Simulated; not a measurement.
# PNHO (doublet): PBE, BLYP, r2SCAN, B97M-V, PBE0, B3LYP, wB97M-V over vertical spin and charge gaps, def2-QZVPP

Aim: run PNHO (doublet) with these functionals over vertical spin and charge gaps, and hold them against the top wave-function level at the same points.

The runs use an electronic-structure code, Gaussian basis; def2-QZVPP, all electrons in the functionals.

Plan: PBE, BLYP, r2SCAN, B97M-V, PBE0, B3LYP, wB97M-V, at charge 0, doublet; charge 0, quartet; charge 1, singlet; charge 1, triplet.

2 further runs of the same task are left out: 2 set aside as unsound or not needed.

### 1 The geometry

The geometry is a PBE0/def2-TZVP stationary point (not a proven minimum).

4 atoms, charge 0, spin multiplicity 2.

Atoms are counted from 1 here; the program's logs count them from 0.

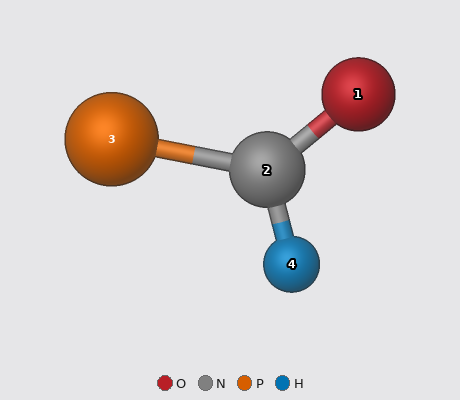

The geometry (oxygen red, nitrogen grey, phosphorus orange, hydrogen blue); atoms are numbered from 1 in the order of the file.

No dispersion term is added; B97M-V, wB97M-V hold VV10 nonlocal correlation. B3LYP takes the VWN-RPA correlation.

The geometry shown and the zero of energy belong to the point charge 0, doublet. The yardstick, UCCSD(T), and other wave-function levels (R restricted, U unrestricted, valence and pair active spaces) come from earlier runs.

### 2 PBE, charge 0, doublet

in.yaml reads:

```yaml
crystal:
  periodic: [false, false, false]
  atoms:
    - {symbol: O, position_ang: [0.000000, -0.293537, 1.564314]}
    - {symbol: N, position_ang: [0.000000, 0.402609, 0.528647]}
    - {symbol: P, position_ang: [0.000000, -0.076731, -1.069368]}
    - {symbol: H, position_ang: [0.000000, 1.422547, 0.684225]}
basis:
  gaussian: {orbitals: "def2-QZVPP.json"}
magnetization: {spin_polarized: true, initial_magnetization: 1}
hamiltonian: {xc: {name: PBE}}
output: {orbitals: {seedname: orbitals}}
```

Command:

```bash
dft run in.yaml --threads 1 --pin off --events-out ev --progress --plain --max-ram 2393MiB
```

What it wrote, cut to the lines that bear on the results:

```text
Functional definition: PBE
  name "PBE"
  cite "Perdew, Burke & Ernzerhof, Phys. Rev. Lett. 77, 3865 (1996) doi:10.1103/PhysRevLett.77.3865"
  parent pbe
[...]
757 factors; their error is unknown
[...]
mean field -12833.42250486 eV, -471.6195782475 hartree, gradient 8.7e-6 eV, S^2 0.776846; 7 other end points of the search recorded, 0 dependent functions left out
reference -12833.42253862 eV, -471.6195794881 hartree; 16, 15 occupied and 198, 199 virtual orbitals, 757 factors
Total energy: -12833.42253862 eV, -471.6195794881 hartree
```

Run time: 17 s. Hardware: 1 thread of Arm Neoverse V1, shared host; peak memory 0.4 GiB.

From the report: ⟨S²⟩ of the determinant 0.777 (pure doublet: 0.75).

### 3 PBE, charge 0, quartet

Changes to in.yaml since step 2:

```diff
@@ -9,3 +9,3 @@
   gaussian: {orbitals: "def2-QZVPP.json"}
-magnetization: {spin_polarized: true, initial_magnetization: 1}
+magnetization: {spin_polarized: true, initial_magnetization: 3}
 hamiltonian: {xc: {name: PBE}}
```

The command is unchanged.

What it wrote, cut to the lines that bear on the results:

```text
Functional definition: PBE
  name "PBE"
  cite "Perdew, Burke & Ernzerhof, Phys. Rev. Lett. 77, 3865 (1996) doi:10.1103/PhysRevLett.77.3865"
  parent pbe
[...]
757 factors; their error is unknown
[...]
mean field -12831.78364553 eV, -471.5593512778 hartree, gradient 5.0e-5 eV, S^2 3.758996; 4 other end points of the search recorded, 0 dependent functions left out
reference -12831.78368104 eV, -471.5593525830 hartree; 17, 14 occupied and 197, 200 virtual orbitals, 757 factors
Total energy: -12831.78368104 eV, -471.5593525830 hartree
```

It took 12 s on 1 thread of Arm Neoverse V1, shared host; peak memory 0.39 GiB.

From the report: ⟨S²⟩ of the determinant 3.759 (pure quartet: 3.75).

From charge 0, doublet: +37.8 kcal/mol.

### 4 PBE, charge 1, singlet

Changes to in.yaml since step 3:

```diff
@@ -9,3 +9,4 @@
   gaussian: {orbitals: "def2-QZVPP.json"}
-magnetization: {spin_polarized: true, initial_magnetization: 3}
+total_charge: 1
+magnetization: {spin_polarized: true, initial_magnetization: 0}
 hamiltonian: {xc: {name: PBE}}
```

The command is unchanged.

What it wrote, cut to the lines that bear on the results:

```text
Functional definition: PBE
  name "PBE"
  cite "Perdew, Burke & Ernzerhof, Phys. Rev. Lett. 77, 3865 (1996) doi:10.1103/PhysRevLett.77.3865"
  parent pbe
[...]
757 factors; their error is unknown
[...]
mean field -12823.90504378 eV, -471.2698180039 hartree, gradient 4.2e-6 eV, S^2 0.751766; 8 other end points of the search recorded, 0 dependent functions left out
reference -12823.90507731 eV, -471.2698192362 hartree; 15, 15 occupied and 199, 199 virtual orbitals, 757 factors
Total energy: -12823.90507731 eV, -471.2698192362 hartree
```

Wall time 62 s (1 thread of Arm Neoverse V1, shared host); peak memory 0.53 GiB.

From the report: ⟨S²⟩ of the determinant 0.752 (pure singlet: 0.00). The determinant is far from a pure spin state, so its energy mixes those of several spin states (harmless only where they are near-degenerate, as at dissociation).

From charge 0, doublet: +219.5 kcal/mol.

### 5 PBE, charge 1, triplet

Changes to in.yaml since step 4:

```diff
@@ -10,3 +10,3 @@
 total_charge: 1
-magnetization: {spin_polarized: true, initial_magnetization: 0}
+magnetization: {spin_polarized: true, initial_magnetization: 2}
 hamiltonian: {xc: {name: PBE}}
```

The command is unchanged.

What it wrote, cut to the lines that bear on the results:

```text
Functional definition: PBE
  name "PBE"
  cite "Perdew, Burke & Ernzerhof, Phys. Rev. Lett. 77, 3865 (1996) doi:10.1103/PhysRevLett.77.3865"
  parent pbe
[...]
757 factors; their error is unknown
[...]
mean field -12824.04811806 eV, -471.2750758868 hartree, gradient 7.4e-6 eV, S^2 2.015688; 4 other end points of the search recorded, 0 dependent functions left out
reference -12824.04815295 eV, -471.2750771690 hartree; 16, 14 occupied and 198, 200 virtual orbitals, 757 factors
Total energy: -12824.04815295 eV, -471.2750771690 hartree
```

Wall time 19 s (1 thread of Arm Neoverse V1, shared host); peak memory 0.4 GiB.

From the report: ⟨S²⟩ of the determinant 2.016 (pure triplet: 2.00).

From charge 0, doublet: +216.2 kcal/mol.

### 6 BLYP, charge 0, doublet

Changes to in.yaml since step 5:

```diff
@@ -9,5 +9,3 @@
   gaussian: {orbitals: "def2-QZVPP.json"}
-total_charge: 1
-magnetization: {spin_polarized: true, initial_magnetization: 2}
-hamiltonian: {xc: {name: PBE}}
-output: {orbitals: {seedname: orbitals}}
+magnetization: {spin_polarized: true, initial_magnetization: 1}
+hamiltonian: {xc: {name: BLYP}}
```

Same command.

What it wrote, cut to the lines that bear on the results:

```text
Functional definition: BLYP
  name "BLYP"
  cite "Becke, Phys. Rev. A 38, 3098 (1988) doi:10.1103/PhysRevA.38.3098"
  cite "Lee, Yang & Parr, Phys. Rev. B 37, 785 (1988) doi:10.1103/PhysRevB.37.785"
[...]
757 factors; their error is unknown
[...]
mean field -12841.01759425 eV, -471.8986926342 hartree, gradient 4.0e-5 eV, S^2 0.768302; 7 other end points of the search recorded, 0 dependent functions left out
reference -12841.01787101 eV, -471.8987028049 hartree; 16, 15 occupied and 198, 199 virtual orbitals, 757 factors
Total energy: -12841.01787101 eV, -471.8987028049 hartree
```

It took 20 s on 1 thread of Arm Neoverse V1, shared host; peak memory 0.4 GiB.

From the report: ⟨S²⟩ of the determinant 0.768 (pure doublet: 0.75).

### 7 BLYP, charge 0, quartet

Changes to in.yaml since step 6:

```diff
@@ -9,3 +9,3 @@
   gaussian: {orbitals: "def2-QZVPP.json"}
-magnetization: {spin_polarized: true, initial_magnetization: 1}
+magnetization: {spin_polarized: true, initial_magnetization: 3}
 hamiltonian: {xc: {name: BLYP}}
```

Launched as before.

What it wrote, cut to the lines that bear on the results:

```text
Functional definition: BLYP
  name "BLYP"
  cite "Becke, Phys. Rev. A 38, 3098 (1988) doi:10.1103/PhysRevA.38.3098"
  cite "Lee, Yang & Parr, Phys. Rev. B 37, 785 (1988) doi:10.1103/PhysRevB.37.785"
[...]
757 factors; their error is unknown
[...]
mean field -12839.33511569 eV, -471.8368626878 hartree, gradient 5.2e-5 eV, S^2 3.757562; 5 other end points of the search recorded, 0 dependent functions left out
reference -12839.33539163 eV, -471.8368728283 hartree; 17, 14 occupied and 197, 200 virtual orbitals, 757 factors
Total energy: -12839.33539163 eV, -471.8368728283 hartree
```

Wall time 15 s (1 thread of Arm Neoverse V1, shared host); peak memory 0.4 GiB.

From the report: ⟨S²⟩ of the determinant 3.758 (pure quartet: 3.75).

From charge 0, doublet: +38.8 kcal/mol.

### 8 BLYP, charge 1, singlet

Changes to in.yaml since step 7:

```diff
@@ -9,3 +9,4 @@
   gaussian: {orbitals: "def2-QZVPP.json"}
-magnetization: {spin_polarized: true, initial_magnetization: 3}
+total_charge: 1
+magnetization: {spin_polarized: true, initial_magnetization: 0}
 hamiltonian: {xc: {name: BLYP}}
```

The command is unchanged.

What it wrote, cut to the lines that bear on the results:

```text
Functional definition: BLYP
  name "BLYP"
  cite "Becke, Phys. Rev. A 38, 3098 (1988) doi:10.1103/PhysRevA.38.3098"
  cite "Lee, Yang & Parr, Phys. Rev. B 37, 785 (1988) doi:10.1103/PhysRevB.37.785"
[...]
757 factors; their error is unknown
[...]
mean field -12831.67048249 eV, -471.5551926128 hartree, gradient 6.1e-6 eV, S^2 0.727037; 8 other end points of the search recorded, 0 dependent functions left out
reference -12831.67074328 eV, -471.5552021966 hartree; 15, 15 occupied and 199, 199 virtual orbitals, 757 factors
Total energy: -12831.67074328 eV, -471.5552021966 hartree
```

It took 63 s on 1 thread of Arm Neoverse V1, shared host; peak memory 0.53 GiB.

From the report: ⟨S²⟩ of the determinant 0.727 (pure singlet: 0.00). The determinant is far from a pure spin state, so its energy mixes those of several spin states (harmless only where they are near-degenerate, as at dissociation).

From charge 0, doublet: +215.5 kcal/mol.

### 9 BLYP, charge 1, triplet

Changes to in.yaml since step 8:

```diff
@@ -10,3 +10,3 @@
 total_charge: 1
-magnetization: {spin_polarized: true, initial_magnetization: 0}
+magnetization: {spin_polarized: true, initial_magnetization: 2}
 hamiltonian: {xc: {name: BLYP}}
```

Launched as before.

What it wrote, cut to the lines that bear on the results:

```text
Functional definition: BLYP
  name "BLYP"
  cite "Becke, Phys. Rev. A 38, 3098 (1988) doi:10.1103/PhysRevA.38.3098"
  cite "Lee, Yang & Parr, Phys. Rev. B 37, 785 (1988) doi:10.1103/PhysRevB.37.785"
[...]
757 factors; their error is unknown
[...]
mean field -12831.76289001 eV, -471.5585885265 hartree, gradient 5.5e-6 eV, S^2 2.012897; 4 other end points of the search recorded, 0 dependent functions left out
reference -12831.76315041 eV, -471.5585980960 hartree; 16, 14 occupied and 198, 200 virtual orbitals, 757 factors
Total energy: -12831.76315041 eV, -471.5585980960 hartree
```

Wall time 20 s (1 thread of Arm Neoverse V1, shared host); peak memory 0.39 GiB.

From the report: ⟨S²⟩ of the determinant 2.013 (pure triplet: 2.00).

From charge 0, doublet: +213.4 kcal/mol.

### 10 r2SCAN, charge 0, doublet

Changes to in.yaml since step 9:

```diff
@@ -9,4 +9,3 @@
   gaussian: {orbitals: "def2-QZVPP.json"}
-total_charge: 1
-magnetization: {spin_polarized: true, initial_magnetization: 2}
-hamiltonian: {xc: {name: BLYP}}
+magnetization: {spin_polarized: true, initial_magnetization: 1}
+hamiltonian: {xc: {name: r2SCAN}}
```

The command is unchanged.

What it wrote, cut to the lines that bear on the results:

```text
Functional definition: r2SCAN
  name "r2SCAN"
  cite "Furness, Kaplan, Ning, Perdew & Sun, J. Phys. Chem. Lett. 11, 8208 (2020) doi:10.1021/acs.jpclett.0c02405"
  cite "Furness, Kaplan, Ning, Perdew & Sun, J. Phys. Chem. Lett. 11, 9248 (2020) doi:10.1021/acs.jpclett.0c03077"
  parent r2scan
[...]
757 factors; their error is unknown
[...]
mean field -12838.63810650 eV, -471.8112480725 hartree, gradient 8.6e-6 eV, S^2 0.849323; 2 other end points of the search recorded, 0 dependent functions left out
reference -12838.63811846 eV, -471.8112485119 hartree; 16, 15 occupied and 198, 199 virtual orbitals, 757 factors
Total energy: -12838.63811846 eV, -471.8112485119 hartree
```

Wall time 22 s (1 thread of Arm Neoverse V1, shared host); peak memory 0.43 GiB.

From the report: ⟨S²⟩ of the determinant 0.849 (pure doublet: 0.75).

### 11 r2SCAN, charge 0, quartet

Changes to in.yaml since step 10:

```diff
@@ -9,3 +9,3 @@
   gaussian: {orbitals: "def2-QZVPP.json"}
-magnetization: {spin_polarized: true, initial_magnetization: 1}
+magnetization: {spin_polarized: true, initial_magnetization: 3}
 hamiltonian: {xc: {name: r2SCAN}}
```

The command is unchanged.

What it wrote, cut to the lines that bear on the results:

```text
Functional definition: r2SCAN
  name "r2SCAN"
  cite "Furness, Kaplan, Ning, Perdew & Sun, J. Phys. Chem. Lett. 11, 8208 (2020) doi:10.1021/acs.jpclett.0c02405"
  cite "Furness, Kaplan, Ning, Perdew & Sun, J. Phys. Chem. Lett. 11, 9248 (2020) doi:10.1021/acs.jpclett.0c03077"
  parent r2scan
[...]
757 factors; their error is unknown
[...]
mean field -12837.24382031 eV, -471.7600090000 hartree, gradient 6.6e-5 eV, S^2 3.771145; 1 other end points of the search recorded, 0 dependent functions left out
reference -12837.24383248 eV, -471.7600094473 hartree; 17, 14 occupied and 197, 200 virtual orbitals, 757 factors
Total energy: -12837.24383248 eV, -471.7600094473 hartree
```

Wall time 12 s (1 thread of Arm Neoverse V1, shared host); peak memory 0.28 GiB.

From the report: ⟨S²⟩ of the determinant 3.771 (pure quartet: 3.75).

From charge 0, doublet: +32.2 kcal/mol.

### 12 r2SCAN, charge 1, singlet

Changes to in.yaml since step 11:

```diff
@@ -9,3 +9,4 @@
   gaussian: {orbitals: "def2-QZVPP.json"}
-magnetization: {spin_polarized: true, initial_magnetization: 3}
+total_charge: 1
+magnetization: {spin_polarized: true, initial_magnetization: 0}
 hamiltonian: {xc: {name: r2SCAN}}
```

Same command.

What it wrote, cut to the lines that bear on the results:

```text
Functional definition: r2SCAN
  name "r2SCAN"
  cite "Furness, Kaplan, Ning, Perdew & Sun, J. Phys. Chem. Lett. 11, 8208 (2020) doi:10.1021/acs.jpclett.0c02405"
  cite "Furness, Kaplan, Ning, Perdew & Sun, J. Phys. Chem. Lett. 11, 9248 (2020) doi:10.1021/acs.jpclett.0c03077"
  parent r2scan
[...]
757 factors; their error is unknown
[...]
mean field -12829.15407607 eV, -471.4627163826 hartree, gradient 2.8e-6 eV, S^2 1.035137; 11 other end points of the search recorded, 0 dependent functions left out
reference -12829.15408847 eV, -471.4627168385 hartree; 15, 15 occupied and 199, 199 virtual orbitals, 757 factors
Total energy: -12829.15408847 eV, -471.4627168385 hartree
```

Run time: 2 min. Hardware: 1 thread of Arm Neoverse V1, shared host; peak memory 0.56 GiB.

From the report: ⟨S²⟩ of the determinant 1.035 (pure singlet: 0.00). The determinant is far from a pure spin state, so its energy mixes those of several spin states (harmless only where they are near-degenerate, as at dissociation).

From charge 0, doublet: +218.7 kcal/mol.

### 13 r2SCAN, charge 1, triplet

Changes to in.yaml since step 12:

```diff
@@ -10,3 +10,3 @@
 total_charge: 1
-magnetization: {spin_polarized: true, initial_magnetization: 0}
+magnetization: {spin_polarized: true, initial_magnetization: 2}
 hamiltonian: {xc: {name: r2SCAN}}
```

Launched as before.

What it wrote, cut to the lines that bear on the results:

```text
Functional definition: r2SCAN
  name "r2SCAN"
  cite "Furness, Kaplan, Ning, Perdew & Sun, J. Phys. Chem. Lett. 11, 8208 (2020) doi:10.1021/acs.jpclett.0c02405"
  cite "Furness, Kaplan, Ning, Perdew & Sun, J. Phys. Chem. Lett. 11, 9248 (2020) doi:10.1021/acs.jpclett.0c03077"
  parent r2scan
[...]
757 factors; their error is unknown
[...]
mean field -12829.31158046 eV, -471.4685045621 hartree, gradient 1.7e-5 eV, S^2 2.041334; 4 other end points of the search recorded, 0 dependent functions left out
reference -12829.31159303 eV, -471.4685050239 hartree; 16, 14 occupied and 198, 200 virtual orbitals, 757 factors
Total energy: -12829.31159303 eV, -471.4685050239 hartree
```

Run time: 40 s. Hardware: 1 thread of Arm Neoverse V1, shared host; peak memory 0.45 GiB.

From the report: ⟨S²⟩ of the determinant 2.041 (pure triplet: 2.00).

From charge 0, doublet: +215.1 kcal/mol.

### 14 B97M-V, charge 0, doublet

Changes to in.yaml since step 13:

```diff
@@ -9,4 +9,3 @@
   gaussian: {orbitals: "def2-QZVPP.json"}
-total_charge: 1
-magnetization: {spin_polarized: true, initial_magnetization: 2}
-hamiltonian: {xc: {name: r2SCAN}}
+magnetization: {spin_polarized: true, initial_magnetization: 1}
+hamiltonian: {xc: {name: B97M-V}}
```

Same command.

What it wrote, cut to the lines that bear on the results:

```text
Functional definition: B97M-V
  name "B97M-V"
  cite "Mardirossian & Head-Gordon, J. Chem. Phys. 142, 074111 (2015) doi:10.1063/1.4907719"
  cite "Becke, J. Chem. Phys. 107, 8554 (1997) doi:10.1063/1.475007"
  cite "Vydrov & Van Voorhis, J. Chem. Phys. 133, 244103 (2010) doi:10.1063/1.3521275"
  # Of w^i u^j: cxij and so on, Table III.
[...]
  gx(w, u) = cx00 + cx01*u + cx02*u^2 + (cx10 + cx11*u)*w
[...]
  gos(w, u) = cos00 + cos01*u + cos03*u^3 + cos10*w + cos32*w^3*u^2
[...]
      + integral(e_c_pw_mod_opposite_spin*gos(b97_w_opposite, b97_u_opposite)) + vv10(b, c)
757 factors; their error is unknown
[...]
mean field -12837.60912805 eV, -471.7734338117 hartree, gradient 8.2e-6 eV, S^2 0.817623; 2 other end points of the search recorded, 0 dependent functions left out
reference -12837.60917480 eV, -471.7734355298 hartree; 16, 15 occupied and 198, 199 virtual orbitals, 757 factors
Total energy: -12837.60917480 eV, -471.7734355298 hartree
```

Run time: 32 s. Hardware: 1 thread of Arm Neoverse V1, shared host; peak memory 0.48 GiB.

From the report: ⟨S²⟩ of the determinant 0.818 (pure doublet: 0.75).

### 15 B97M-V, charge 0, quartet

Changes to in.yaml since step 14:

```diff
@@ -9,3 +9,3 @@
   gaussian: {orbitals: "def2-QZVPP.json"}
-magnetization: {spin_polarized: true, initial_magnetization: 1}
+magnetization: {spin_polarized: true, initial_magnetization: 3}
 hamiltonian: {xc: {name: B97M-V}}
```

The command is unchanged.

What it wrote, cut to the lines that bear on the results:

```text
Functional definition: B97M-V
  name "B97M-V"
  cite "Mardirossian & Head-Gordon, J. Chem. Phys. 142, 074111 (2015) doi:10.1063/1.4907719"
  cite "Becke, J. Chem. Phys. 107, 8554 (1997) doi:10.1063/1.475007"
  cite "Vydrov & Van Voorhis, J. Chem. Phys. 133, 244103 (2010) doi:10.1063/1.3521275"
  # Of w^i u^j: cxij and so on, Table III.
[...]
  gx(w, u) = cx00 + cx01*u + cx02*u^2 + (cx10 + cx11*u)*w
[...]
  gos(w, u) = cos00 + cos01*u + cos03*u^3 + cos10*w + cos32*w^3*u^2
[...]
      + integral(e_c_pw_mod_opposite_spin*gos(b97_w_opposite, b97_u_opposite)) + vv10(b, c)
757 factors; their error is unknown
[...]
mean field -12836.16466262 eV, -471.7203506863 hartree, gradient 7.7e-5 eV, S^2 3.764331; 1 other end points of the search recorded, 0 dependent functions left out
reference -12836.16471095 eV, -471.7203524623 hartree; 17, 14 occupied and 197, 200 virtual orbitals, 757 factors
Total energy: -12836.16471095 eV, -471.7203524623 hartree
```

It took 22 s on 1 thread of Arm Neoverse V1, shared host; peak memory 0.33 GiB.

From the report: ⟨S²⟩ of the determinant 3.764 (pure quartet: 3.75).

From charge 0, doublet: +33.3 kcal/mol.

### 16 B97M-V, charge 1, singlet

Changes to in.yaml since step 15:

```diff
@@ -9,3 +9,4 @@
   gaussian: {orbitals: "def2-QZVPP.json"}
-magnetization: {spin_polarized: true, initial_magnetization: 3}
+total_charge: 1
+magnetization: {spin_polarized: true, initial_magnetization: 0}
 hamiltonian: {xc: {name: B97M-V}}
```

The command is unchanged.

What it wrote, cut to the lines that bear on the results:

```text
Functional definition: B97M-V
  name "B97M-V"
  cite "Mardirossian & Head-Gordon, J. Chem. Phys. 142, 074111 (2015) doi:10.1063/1.4907719"
  cite "Becke, J. Chem. Phys. 107, 8554 (1997) doi:10.1063/1.475007"
  cite "Vydrov & Van Voorhis, J. Chem. Phys. 133, 244103 (2010) doi:10.1063/1.3521275"
  # Of w^i u^j: cxij and so on, Table III.
[...]
  gx(w, u) = cx00 + cx01*u + cx02*u^2 + (cx10 + cx11*u)*w
[...]
  gos(w, u) = cos00 + cos01*u + cos03*u^3 + cos10*w + cos32*w^3*u^2
[...]
      + integral(e_c_pw_mod_opposite_spin*gos(b97_w_opposite, b97_u_opposite)) + vv10(b, c)
757 factors; their error is unknown
[...]
mean field -12828.09148462 eV, -471.4236668672 hartree, gradient 3.2e-6 eV, S^2 1.022379; 8 other end points of the search recorded, 0 dependent functions left out
reference -12828.09153445 eV, -471.4236686981 hartree; 15, 15 occupied and 199, 199 virtual orbitals, 757 factors
Total energy: -12828.09153445 eV, -471.4236686981 hartree
```

It took 3.2 min on 1 thread of Arm Neoverse V1, shared host; peak memory 0.61 GiB.

From the report: ⟨S²⟩ of the determinant 1.022 (pure singlet: 0.00). The determinant is far from a pure spin state, so its energy mixes those of several spin states (harmless only where they are near-degenerate, as at dissociation).

From charge 0, doublet: +219.5 kcal/mol.

### 17 B97M-V, charge 1, triplet

Changes to in.yaml since step 16:

```diff
@@ -10,3 +10,3 @@
 total_charge: 1
-magnetization: {spin_polarized: true, initial_magnetization: 0}
+magnetization: {spin_polarized: true, initial_magnetization: 2}
 hamiltonian: {xc: {name: B97M-V}}
```

The command is unchanged.

What it wrote, cut to the lines that bear on the results:

```text
Functional definition: B97M-V
  name "B97M-V"
  cite "Mardirossian & Head-Gordon, J. Chem. Phys. 142, 074111 (2015) doi:10.1063/1.4907719"
  cite "Becke, J. Chem. Phys. 107, 8554 (1997) doi:10.1063/1.475007"
  cite "Vydrov & Van Voorhis, J. Chem. Phys. 133, 244103 (2010) doi:10.1063/1.3521275"
  # Of w^i u^j: cxij and so on, Table III.
[...]
  gx(w, u) = cx00 + cx01*u + cx02*u^2 + (cx10 + cx11*u)*w
[...]
  gos(w, u) = cos00 + cos01*u + cos03*u^3 + cos10*w + cos32*w^3*u^2
[...]
      + integral(e_c_pw_mod_opposite_spin*gos(b97_w_opposite, b97_u_opposite)) + vv10(b, c)
757 factors; their error is unknown
[...]
mean field -12828.34032281 eV, -471.4328115018 hartree, gradient 1.3e-5 eV, S^2 2.032844; 4 other end points of the search recorded, 0 dependent functions left out
reference -12828.34037386 eV, -471.4328133779 hartree; 16, 14 occupied and 198, 200 virtual orbitals, 757 factors
Total energy: -12828.34037386 eV, -471.4328133779 hartree
```

It took 63 s on 1 thread of Arm Neoverse V1, shared host; peak memory 0.51 GiB.

From the report: ⟨S²⟩ of the determinant 2.033 (pure triplet: 2.00).

From charge 0, doublet: +213.7 kcal/mol.

[end of part 1 of 2]
